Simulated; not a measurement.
# Relaxation around Zn on the Ca site in CaF₂

Zn on the Ca site in CaF₂, a crystal with space group Fm3̄m: charge state +1, in a supercell of 81 atoms whose total spin moment was set to 1 μB. The atoms were relaxed with PBEsol.

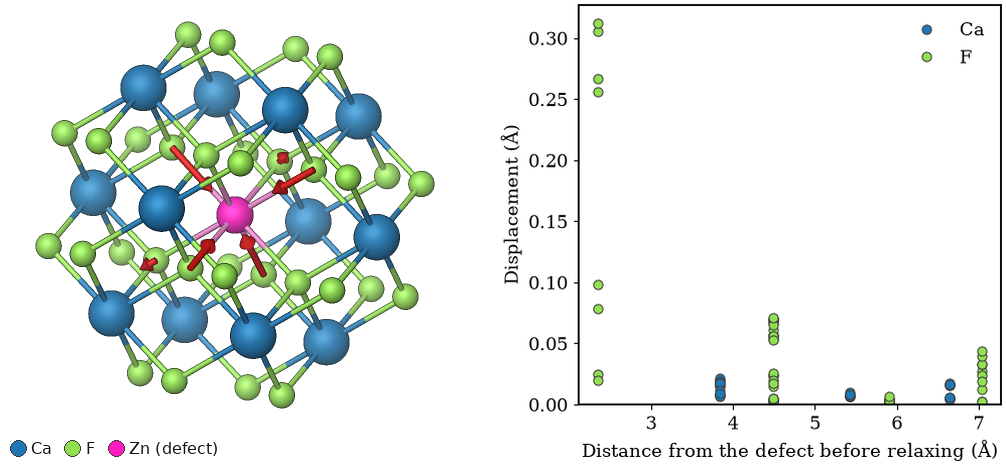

Left: the surroundings of the defect before relaxing, with arrows 5 times as long as the displacements. Right: how far each other atom moves.

The nearest neighbours of the Zn atom are eight F. Some of them move toward it and others away: F from 2.35 Å to 2.06–2.47 Å. The largest displacement of another atom is 0.31 Å; beyond 5.7 Å, half the shortest distance between a defect and its periodic image, no atom moves by more than 0.05 Å.

Cost of the run (relaxation of atoms, PBEsol, spin-polarised, Ca26ZnF54, 81 atoms, charge +1, k-mesh 1×1×1, cutoff 420 eV): 4.4 min of wall time on 8 threads of Arm Neoverse V1, shared host.
